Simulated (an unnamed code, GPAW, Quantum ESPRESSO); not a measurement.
# Bands by layer and vacuum level of the (100) face of CsCl-type TiAl (6-atom slab), part 7 of 7

Wanted: the bands by layer, the work function or ionisation potential, and valence spectra of the (100) face of CsCl-type TiAl (6-atom slab).

unnamed code, Quantum ESPRESSO 7.5 and GPAW 26.7.0; DFT, LDA, plane-wave PAW, default files, scalar-relativistic (the session's first sound run).

So far, work function, upper face (eV): step 3 (relaxing the atoms, LDA) 4.16; step 4 (layer-resolved bands, DOS and potential, LDA) 4.16; step 6 (Quantum ESPRESSO: planar potential) 4.17.

## (9) GPAW, plane waves

This step: DFT, LDA, PAW datasets of GPAW, plane waves, scalar-relativistic (GPAW 26.7.0).

GPAW, with its own PAW datasets and plane waves, is a further check on the main run's cell.

run.py

```python
import json
import numpy as np
from ase import Atoms
from ase.parallel import paropen
from gpaw import GPAW, PW, FermiDirac, Mixer, MixerDif, setup_paths

atoms = Atoms(['Ti', 'Al', 'Ti', 'Al', 'Ti', 'Al'],
              cell=[[3.179064, 0.0, 0.0], [0.0, 3.179064, 0.0], [0.0, 0.0, 21.94766]],
              scaled_positions=[[1.0, 1.0, 0.667086], [0.5, 0.5, 0.601665], [1.0, 1.0, 0.532984], [0.5, 0.5, 0.463788], [1.0, 1.0, 0.391364], [0.5, 0.5, 0.318941]],
              pbc=(True, True, False))
params = dict(mode=PW(420),
              xc='LDA',
              kpts={'size': (12, 12, 1), 'gamma': True},
              occupations=FermiDirac(0.05),
              nbands=-8,
              maxiter=200,
              txt='gs.txt',
              mixer=Mixer(0.05, 8, 80),
              poissonsolver={'dipolelayer': 'xy'})
atoms.calc = calc = GPAW(**params)
atoms.get_potential_energy()
ef = calc.get_fermi_level()
nk, ns = len(calc.get_ibz_k_points()), calc.get_number_of_spins()
out = dict(free=atoms.get_potential_energy(force_consistent=True), ef=ef, nel=calc.get_number_of_electrons(), cell=atoms.cell[:], frac=atoms.get_scaled_positions(wrap=False),
           eig=[[calc.get_eigenvalues(k, s) for k in range(nk)] for s in range(ns)], forces=atoms.get_forces(apply_constraint=False))
out['v'] = calc.get_electrostatic_potential().mean(axis=(0, 1))
out['site_potential'] = calc.get_atomic_electrostatic_potentials()
dos = calc.dos(shift_fermi_level=False)
e = ef + np.arange(-30, 12, 0.05)
out['e'], out['dos'] = e - ef, dos.raw_dos(e, width=0.15)
kpts = [[0.5, 0.5, 0.0], [0.475, 0.475, 0.0], [0.45, 0.45, 0.0], [0.425, 0.425, 0.0], ..., [0.5, 0.464286, 0.0]]  # list cut here
bands = calc.fixed_density(kpts=kpts, symmetry='off', txt='bands.txt', convergence={'bands': -2})
out['band_e'] = [[bands.get_eigenvalues(k, s) for k in range(len(kpts))] for s in range(ns)]
bands.write('bands.gpw', mode='all')
with paropen('out.json', 'w') as f:
    json.dump(out, f, default=lambda a: a.tolist())
```

Launch:

```console
$ OMP_NUM_THREADS=1 mpirun -n 8 gpaw python run.py > run.log
```

Numbers of over 12 decimals in the logs are rounded to 6 here.

Log:

```text
__  _  _
 | _ |_)|_||  |
 |__||  | ||/\| - 26.7.0

units:  Angstrom and eV
cores:  8
OpenMP: True

Versions:

Paths:

Git-hashes:

OMP_NUM_THREADS: 1

Environment variables:
  GPAW_CPUPY:          False
  GPAW_DEBUG:          False
  GPAW_MPI_BACKEND:    cgpaw
  GPAW_MPI_OPTIONS:    None
  GPAW_NO_C_EXTENSION: False
  GPAW_NO_GPU_MPI:     False
  GPAW_TRACE:          False
  GPAW_USE_GPUS:       False

Input parameters:
  mode=PW(ecut=420.0),
  kpts=MonkhorstPack(size=(12, 12, 1), gamma=True),
  maxiter=200,
  mixer=Pulay(name='pulay', nmaxold=8, beta=0.05, weight=80, sigma=0.015, g_ss=None),
  nbands=-8,
  occupations=Occupations(name='fermi-dirac', width=0.05, fixmagmom=False),
  poissonsolver=PoissonSolver(dipolelayer='xy'),
  xc=XC(name='LDA')

Diagonalizing LCAO Hamiltonian
Converting LCAO to pw mode
   .-------.
  /|       |
 * |       |
 | |       |
 | |       |
 | |       |
 | |       |
 | |       |
 | |       |
 | |       |
 | |       |
 Ti|       |
 | |  Al   |
 | |       |
 | |       |
 Ti|  Al   |
 | |       |
 | |       |
 Ti|       |
 | |  Al   |
 | |       |
 | |       |
 | |       |
 | |       |
 | |       |
 | |       |
 | |       |
 | .-------.
 |/       /
 *-------*

Atoms  # Å, Bohr magnetons
|   | symbol |        x |        y |         z |    initial magnetic moments |
|---|--------|----------|----------|-----------|-----------------------------|
| 0 |     Ti | 3.179064 | 3.179064 | 14.640977 | ( 0.0000,  0.0000,  0.0000) |
| 1 |     Al | 1.589532 | 1.589532 | 13.205139 | ( 0.0000,  0.0000,  0.0000) |
| 2 |     Ti | 3.179064 | 3.179064 | 11.697752 | ( 0.0000,  0.0000,  0.0000) |
| 3 |     Al | 1.589532 | 1.589532 | 10.179061 | ( 0.0000,  0.0000,  0.0000) |
| 4 |     Ti | 3.179064 | 3.179064 |  8.589524 | ( 0.0000,  0.0000,  0.0000) |
| 5 |     Al | 1.589532 | 1.589532 |  7.000009 | ( 0.0000,  0.0000,  0.0000) |

Unit cell  # Å
| periodic |        x |        y |         z |   lengths |    angles |
|----------|----------|----------|-----------|-----------|-----------|
|      yes | 3.179064 | 0.000000 |  0.000000 |  3.179064 | 90.000000 |
|      yes | 0.000000 | 3.179064 |  0.000000 |  3.179064 | 90.000000 |
|       no | 0.000000 | 0.000000 | 21.947660 | 21.947660 | 90.000000 |

Number of symmetries: 8
Symmetry operations  # r_c * U_cc + t_c -> r_c
|   | kind |            matrix            |
|---|------|------------------------------|
| 0 |  E   |  1, 0, 0,  0, 1, 0,  0, 0, 1 |
| 1 |  σ   |  1, 0, 0,  0,-1, 0,  0, 0, 1 |
| 2 |  σ   |  0, 1, 0,  1, 0, 0,  0, 0, 1 |
| 3 |  C4  |  0, 1, 0, -1, 0, 0,  0, 0, 1 |
| 4 |  C4  |  0,-1, 0,  1, 0, 0,  0, 0, 1 |
| 5 |  σ   |  0,-1, 0, -1, 0, 0,  0, 0, 1 |
| 6 |  σ   | -1, 0, 0,  0, 1, 0,  0, 0, 1 |
| 7 |  C2  | -1, 0, 0,  0,-1, 0,  0, 0, 1 |

BZ-sampling:
  Number of BZ points: 144
  Number of IBZ points: 28

  Monkhorst-Pack size: [12, 12, 1]
  Monkhorst-Pack shift: [0.041667, 0.041667, 0.0]

K-points  # in reciprocal-cell coordinates
|     |                                coordinates |     weight |
|-----|--------------------------------------------|------------|
|   0 | ( -0.00000000,  -0.00000000,   0.00000000) | 0.00694444 |
|   1 | (  0.08333333,  -0.00000000,   0.00000000) | 0.02777778 |
|   2 | (  0.08333333,   0.08333333,   0.00000000) | 0.02777778 |
|   3 | (  0.16666667,  -0.00000000,   0.00000000) | 0.02777778 |
|   4 | (  0.16666667,   0.08333333,   0.00000000) | 0.05555556 |
|   5 | (  0.16666667,   0.16666667,   0.00000000) | 0.02777778 |
|   6 | (  0.25000000,  -0.00000000,   0.00000000) | 0.02777778 |
|   7 | (  0.25000000,   0.08333333,   0.00000000) | 0.05555556 |
|   8 | (  0.25000000,   0.16666667,   0.00000000) | 0.05555556 |
|   9 | (  0.25000000,   0.25000000,   0.00000000) | 0.02777778 |
| ... |                                            |            |
|  27 | (  0.50000000,   0.50000000,   0.00000000) | 0.00694444 |

Plane wave coefficients: 4384
Cutoff: 420.0 eV

Spin-components: 1 (collinear spins)
Bands:           30
Projectors:      33
Spin-degeneracy: 2
Datatype:        complex128

  Storage: CPU
  Wave functions: 58_826_880 bytes (7_353_360 per core)
  Projectors: 50_983_296 bytes (6_372_912 per core)

Parallelization:
  kpt:    4
  domain: 2
  band:   1

Density:
  Valence electrons: 45.0
  Components: 1
  Grid points: [ 16  16 105]
  Charge: 0.0  # |e|

Potential:
  Grid points: [ 16  16 105]

species:
  Ti:
    name:    Titanium
    Z:       22.0
    valence: 12
    core:    10
    charge:  0.0  # [|e|]
    file:    Ti.LDA.gz
    compensation charges:
      type: gauss
      rc: 0.38  # [Å]
      lmax: 2
    cutoffs:
      filter: 2.23  # [Å]
      core: 1.02  # [Å]
    projectors
    | kind |    occ | energy [eV] | rcut [Å] |
    |------|--------|-------------|----------|
    |   3s |  2.000 |     -62.257 |    1.270 |
    |   4s |  2.000 |      -4.593 |    1.270 |
    |   3p |  6.000 |     -38.791 |    1.058 |
    |   4p |  0.000 |      -1.536 |    1.058 |
    |   3d |  2.000 |      -4.463 |    1.058 |
    |    d |        |      22.748 |    1.058 |

    Using partial waves for Ti as LCAO basis

  Al:
    name:    Aluminium
    Z:       13.0
    valence: 3
    core:    10
    charge:  0.0  # [|e|]
    file:    Al.LDA.gz
    compensation charges:
      type: gauss
      rc: 0.34  # [Å]
      lmax: 2
    cutoffs:
      filter: 1.91  # [Å]
      core: 2.36  # [Å]
    projectors
    | kind |    occ | energy [eV] | rcut [Å] |
    |------|--------|-------------|----------|
    |   3s |  2.000 |      -7.830 |    1.085 |
    |   3p |  1.000 |      -2.783 |    1.085 |
    |    s |        |      19.382 |    1.085 |
    |    p |        |      24.428 |    1.085 |
    |    d |        |       0.000 |    1.085 |

    Using partial waves for Al as LCAO basis

Reference energy: -89257.111100  # eV

eigensolver:
  PPCG
  Converge bands: occupied
  niter=2

density mixing:
  Pulay-Mixer
  Linear mixing parameters: 0.05
  Old densities: 8
  Fourier metric: weight=80, sigma=0.015

occupation numbers:
  Fermi-Dirac:
    width: 0.0500  # eV

<gpaw.new.pw.poisson.DipoleLayerPWPoissonSolver object at 0xc1432a23560>
xc functional:
  name: None

convergence criteria:
- Maximum [total energy] change in last 3 cyles: 0.0005 eV / valence electron
- Maximum integral of absolute [dens]ity change: 0.0001 electrons / valence electron
- Maximum integral of absolute [eigenst]ate change: 4e-08 eV^2 / valence electron
maximum number of iterations: 200

SCF iterations
|iter     |      energy | eigst |  dens |
|---------|-------------|-------|-------|
|iter:   1|  -37.157102 | +0.30 |       |
|iter:   2|  -48.570710 | +0.53 | -0.94 |
|iter:   3|  -35.219830 | -0.20 | -0.60 |
|iter:   4|  -34.609736 | -1.62 | -1.05 |
|iter:   5|  -34.411983 | -2.09 | -1.16 |
|iter:   6|  -33.922210 | -0.91 | -1.20 |
|iter:   7|  -34.024167 | -1.60 | -1.43 |
|iter:   8|  -33.879528 | -2.01 | -1.39 |
|iter:   9|  -33.855185 | -2.34 | -1.55 |
|iter:  10|  -33.930132 | -1.66 | -1.68 |
|iter:  11|  -33.862176 | -2.34 | -1.67 |
|iter:  12|  -33.890421 | -2.23 | -1.78 |
|iter:  13|  -33.895639 | -2.83 | -1.75 |
|iter:  14|  -33.921984 | -3.09 | -1.76 |
|iter:  15|  -33.845695 | -2.11 | -1.68 |
|iter:  16|  -33.874506 | -1.52 | -2.03 |
|iter:  17|  -33.835526 | -2.19 | -1.78 |
|iter:  18|  -33.835401 | -2.86 | -2.34 |
|iter:  19|  -33.835126c| -3.93 | -2.56 |
|iter:  20|  -33.835645c| -3.80 | -2.67 |
|iter:  21|  -33.835320c| -5.12 | -2.85 |
|iter:  22|  -33.835008c| -4.70 | -2.86 |
|iter:  23|  -33.835050c| -5.09 | -2.91 |
|iter:  24|  -33.835105c| -5.59 | -3.14 |
|iter:  25|  -33.835160c| -4.87 | -3.27 |
|iter:  26|  -33.835120c| -5.19 | -3.39 |
|iter:  27|  -33.835132c| -6.28 | -3.64 |
|iter:  28|  -33.835161c| -6.71 | -3.70 |
|iter:  29|  -33.835160c| -6.14 | -3.83 |
|iter:  30|  -33.835144c| -6.41 | -4.08c|
|iter:  31|  -33.835154c| -7.46c| -4.22c|

Converged in 31 steps
Energy contributions relative to reference atoms: (reference = -89257.111100)

Energy contributions:
  Kinetic:          29.277703
  Coulomb:         -21.512854
  Zero:             -0.095539
  External:          0.000000
  Xc:              -41.473177
  Entropy:          -0.062573
  Spinorbit:         0.000000
  ----------------------------
  Free energy:     -33.866441
  Extrapolated:    -33.835154

dipole moment: (-30.382621, -30.382621, -0.041700)  # |e|*Ang

Fermi level: 1.490
Eigenvalues  # (at kpt = [-0.000, -0.000, 0.000])
| band index |      eig [eV] | occ [0-2] |
|------------|---------------|-----------|
|          0 |       -54.982 |     2.000 |
|        ... |               |           |
|         13 |        -6.360 |     2.000 |
|         14 |        -4.968 |     2.000 |
|         15 |        -2.765 |     2.000 |
|         16 |        -0.998 |     2.000 |
|         17 |         0.075 |     2.000 |
|         18 |         0.117 |     2.000 |
|         19 |         0.529 |     2.000 |
|         20 |         0.952 |     2.000 |
|         21 |         1.543 |     0.510 |
|         22 |         1.703 |     0.028 |
|         23 |         1.703 |     0.028 |
|         24 |         2.122 |     0.000 |
|         25 |         2.295 |     0.000 |
|         26 |         2.295 |     0.000 |
|         27 |         3.189 |     0.000 |
|         28 |         3.189 |     0.000 |
|         29 |         3.258 |     0.000 |

No gap
No difference between direct/indirect transitions
vacuum-level: 5.282  # V
Workfunctions: 4.165, 3.420 eV (top, bottom)

Forces  # eV/Ang
|        x |       y |        z |
|----------|---------|----------|
|  0.00000 | 0.00000 |  0.03026 |  # Ti   0
|  0.00000 | 0.00000 | -0.00643 |  # Al   1
|  0.00000 | 0.00000 | -0.00356 |  # Ti   2
|  0.00000 | 0.00000 | -0.18492 |  # Al   3
|  0.00000 | 0.00000 | -0.62100 |  # Ti   4
| -0.00000 | 0.00000 |  0.78303 |  # Al   5

  Forces:  0.086  #

Max RSS: 264.320  # MiB
```

This step gave:

```yaml
free_energy: -33.87 eV
fermi_energy: 1.490 eV
work_function_upper_face: 4.165 eV
work_function_lower_face: 3.419 eV
dos_at_the_fermi_level: 7.732 states/eV/cell
```

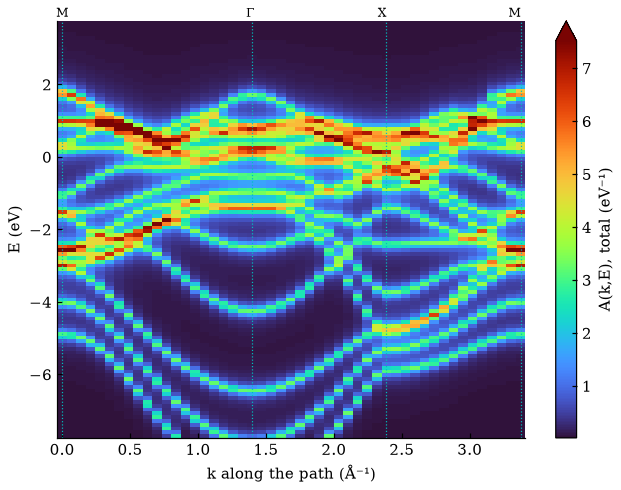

A(k,E), total over k along the path and E. Zero: Fermi level.

Peaks of A(k,E) at the labelled points: for each region the eleven nearest the zero at most, each over 6 % of that point's highest, and the highest may be left out; weight and spread sum the levels within three half widths or 0.3 eV, so near peaks share levels. Peaks of the spectral function, the first 40 of 118 rows:

```tsv
point	weight on	E (eV)	A (1/eV)	weight near the peak	rms spread of levels (eV)
M	total	-4.9	3.254	1	0
M	total	-4.02	3.339	1	0
M	total	-2.98	6.999	2	0
M	total	-2.54	8.229	3	0.055
M	total	-1.54	6.603	2	0
M	total	-1.06	3.562	1	0
M	total	0.24	4.479	2	0.073
M	total	0.34	4.527	2	0.073
M	total	0.96	6.6	2	0
M	total	1.76	6.514	2	0
M	top	-4.9	0.599	0.18	0
M	top	-4.02	0.694	0.199	0
M	top	-2.98	2.991	0.833	0
M	top	-2.56	4.142	1.653	0.058
M	top	-1.06	1.276	0.383	0
M	top	0.22	1.674	0.519	0.035
M	top	0.96	4.367	1.36	0
M	top	1.76	1.607	0.48	0
M	middle	-4.9	1.9	0.592	0
M	middle	-4.02	0.703	0.199	0
M	middle	-2.98	3.217	0.954	0
M	middle	-2.54	2.914	0.968	0.045
M	middle	-1.54	0.861	0.235	0
M	middle	-1.06	1.601	0.482	0
M	middle	0.24	0.774	0.329	0.073
M	middle	0.34	0.757	0.329	0.073
M	middle	0.96	1.567	0.472	0
M	middle	1.76	2.701	0.838	0
M	bottom	-4.9	0.755	0.227	0
M	bottom	-4.02	1.942	0.601	0
M	bottom	-2.98	0.791	0.213	0
M	bottom	-2.52	1.216	0.379	0.039
M	bottom	-1.54	5.548	1.743	0
M	bottom	-1.08	0.685	0.135	0
M	bottom	0.36	2.965	1.152	0.067
M	bottom	0.96	0.666	0.168	0
M	bottom	1.76	2.205	0.682	0
Γ	total	-6.46	3.216	1	0
Γ	total	-4.26	3.215	1	0
Γ	total	-2.48	3.28	1	0
```

The planar mean, electrostatic potential oscillates, so the rows of the table below give means over windows of 1.57 Å about each position, cut where the curve ends. Its maxima inside the range that stand out by 2 % of the span (Å: eV): 7.7: -4.63, 9.4: -4.68, 10.9: -5.33, 12.5: -5.38, 13.9: -6.04. Its minima: 7.0: -10.2, 8.6: -13.9, 10.1: -10.2, 11.7: -14.1, 13.2: -10.1, 14.6: -13.9.

From the Fermi level. Planar mean, electrostatic potential against z; means over each step:

```tsv
z (Å)	planar mean, electrostatic potential (eV)
0.79	3.46
2.35	3.42
3.92	3.39
5.49	1.98
7.06	-6.75
8.63	-9.22
10.20	-7.34
11.77	-9.54
13.34	-7.73
14.91	-7.87
16.48	3.06
18.05	4.12
19.62	4.16
21.19	4.14
```

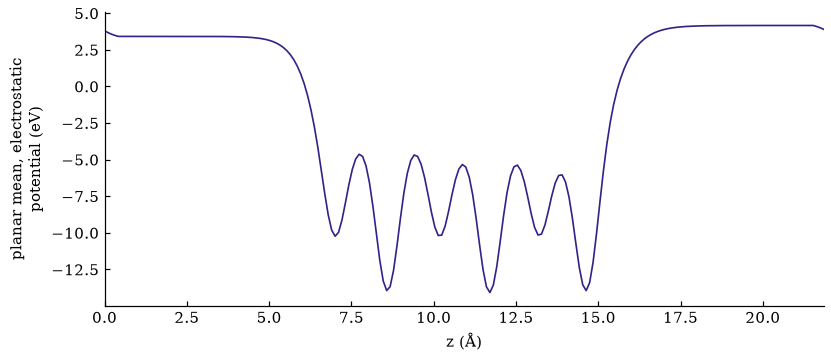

Planar mean, electrostatic potential, plotted against z.

The DOS has structure finer than the step of the table below, so its rows give means over 0.5 eV, whole bins alone (the curve runs from -10.2 to 0.4 eV). Peaks (eV: height): -5.10: 2.13, -2.30: 6.05, -1.10: 4.93, 0.30: 8.89.

The DOS by E, zero at the Fermi level; means over each step:

```tsv
E (eV)	DOS (states/eV/cell)
-9.5	1.5e-4
-9.0	0.159
-8.5	0.414
-8.0	0.551
-7.5	0.844
-7.0	0.972
-6.5	1.33
-6.0	1.78
-5.5	2.02
-5.0	1.85
-4.5	1.44
-4.0	1.61
-3.5	1.54
-3.0	2.63
-2.5	3.96
-2.0	4.62
-1.5	4.30
-1.0	4.41
-0.5	3.95
0.0	7.73
```

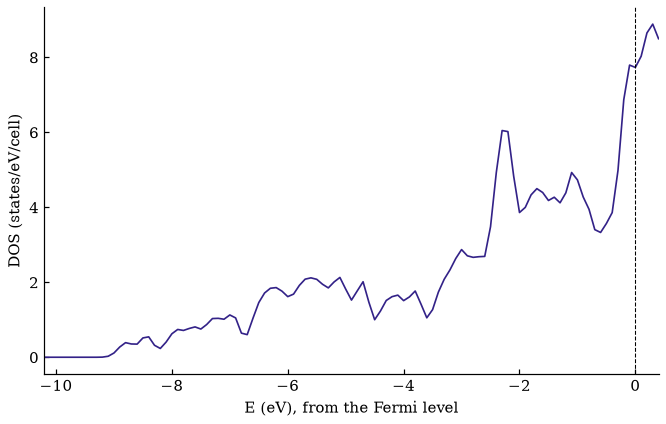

DOS, plotted against E.

Levels are drawn here with a half width of 0.1 eV, so heights of A(k,E) don't compare between steps with other widths.

## (10) One cell, several programs

Each program ran the same cell and functional with its own potentials and basis. Levels are from each run's zero of energy.

```tsv
quantity	unnamed code	QE	GPAW
work function, upper face (eV)	4.16	4.17	4.16
level at M (eV)	-1.06	-1.04	-1.06
level at M (eV)	0.21	0.23	0.21
level at M (eV)	0.36	0.34	0.36
level at M (eV)	0.97	0.97	0.97
level at Γ (eV)	-0.54	-0.54	-0.54
level at Γ (eV)	0.06	0.05	0.05
level at Γ (eV)	0.21	0.21	0.21
level at Γ (eV)	0.63	0.64	0.63
level at X (eV)	-0.34	-0.34	-0.34
level at X (eV)	-0.26	-0.26	-0.26
level at X (eV)	0.11	0.11	0.11
level at X (eV)	0.12	0.12	0.12
```

## (11) Results

| Quantity | Value |
| --- | --- |
| work function | 4.16 eV (other face 3.42 eV) |
| states held at the top | 0.06 eV at Γ (98 % in the top region) |
| Ti 3d centre of the filled part above −10 eV, from the plotted curve, layer 1 | -1.31 eV |
| Ti 3d centre of the filled part above −10 eV, from the plotted curve, layer 3 | -1.87 eV |

The Fermi level of the (100) face of CsCl-type TiAl (6-atom slab) lies 4.16 eV (other face 3.42 eV) below the vacuum. 1 level of weight over 0.3 between −3.0 and 1.3 eV at the labelled points keeps to the outer layers (over 60 % in the top region, under 6 % in the middle), as surface states do (in so thin a slab a quantum-well level with a node in the middle can look the same); it lies at 0.06 eV (Γ), an empty state that only inverse or two-photon photoemission would see. At 21.2 eV the valence spectrum has its highest listed peaks within 10.4 eV at 0.1 eV (Ti 3d), 1.1 eV (Ti 3d) and 2.2 eV (Ti 3d). At 1486.7 eV the valence spectrum has its highest listed peaks within 10.4 eV at 0.1 eV (Ti 3d), 1.1 eV (Ti 3d), 2.2 eV (mixed, Ti 3d leading), 3.0 eV (mixed, Ti 3d leading) and 5.6 eV (Al 3s). The shell named is the one with most of the intensity, cross sections included, not always the one with most states there. In the main run, from 1486.7 eV towards hard X-rays the Ti 4s share grows by 23 points, as its cross section falls more slowly with photon energy than those of the shells it gains on. The plane-wave programs agree on the work function, upper face to 0.01 eV. Over the 12 levels in this table, those of QE differ from the unnamed code's by 0.007 eV on average and 0.027 eV at most, matching each to the nearest level within 0.3 eV. Over the 12 levels in this table, those of GPAW differ from the unnamed code's by 0.002 eV on average and 0.006 eV at most, matching each to the nearest level within 0.3 eV. The structure comes from a computed Materials Project entry, not from a measurement. Small or evenly spaced maxima in the DOS and spectra can be ripples of the k-mesh or the slab's few quantum-well levels. The slab's own atoms span 7.6 Å, so bulk bands appear as a few quantum-well levels, and states of the two faces can mix. The program warns of density or levels in the vacuum in some of these runs, so vacuum levels and energy differences can be a little off.

[Logs are printed without paths, hosts, clocks, repeated set-up lines and the standing remarks that a program may print on its own settings, such as how far it seeks lower states.]

[Hosts, paths, dates, database ids (printed as entryN), source tags and the programs' standing remarks are cut or masked in the printed files.]

[Maps of the electrostatic potential energy from the unnamed code leave out the sawtooth potential of an applied field or a dipole correction, so their vacuum need not be flat; work functions include it.]
